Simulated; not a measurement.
# Zone-centre vibrations of GaS

GaS in the trigonal space group R3̄m, a = 3.579 Å and c = 23.857 Å. The modes were computed with PBEsol by linear response (a plane-wave cutoff of 420 eV and 9 × 9 × 9 k-points), at the computed lattice constants. Each line is drawn with a width of 8 cm⁻¹, chosen for the plot; the lines are those of transverse modes, and the longitudinal ones of polar modes lie higher.

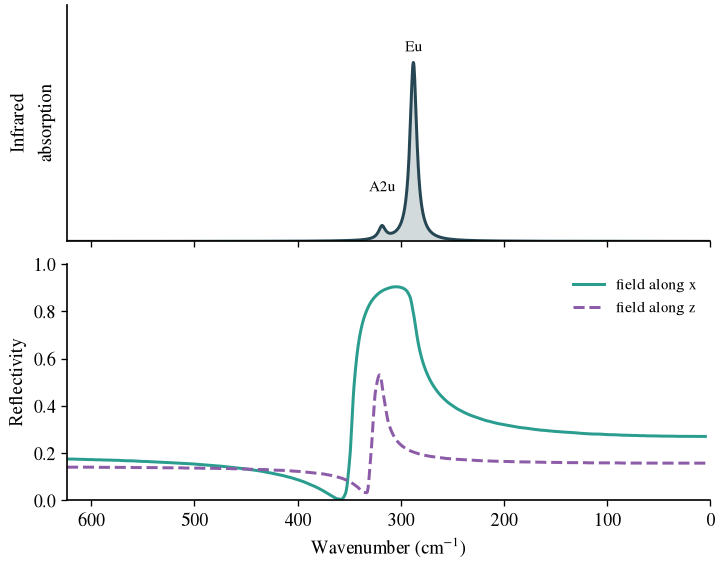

The primitive cell has four atoms, so there are 9 optical modes at the zone centre; they fall on six frequencies. In the infrared spectrum the Eu mode at 287.8 cm⁻¹ stands out. With the field along x more than 80 % of the light is reflected from about 290 to 335 cm⁻¹: the reststrahlen band. The reflectivity treats each mode as an oscillator whose damping is assumed to be 2 % of its frequency.

| frequency (cm⁻¹) | modes | symmetry | infrared (strongest = 100) |
| --- | --- | --- | --- |
| 69.9 | 2 | Eg | 0 |
| 177.7 | 1 | A1g | 0 |
| 284.0 | 2 | Eg | 0 |
| 287.8 | 2 | Eu | 100 |
| 318.2 | 1 | A2u | 7.2 |
| 358.3 | 1 | A1g | 0 |

The run says nothing on whether this crystal structure is the stable one.

The run (DFPT phonons, PBEsol, GaS, 4 atoms, k-mesh 9×9×9, cutoff 420 eV) took 11 min on 2 threads of Arm Neoverse V2, shared host.
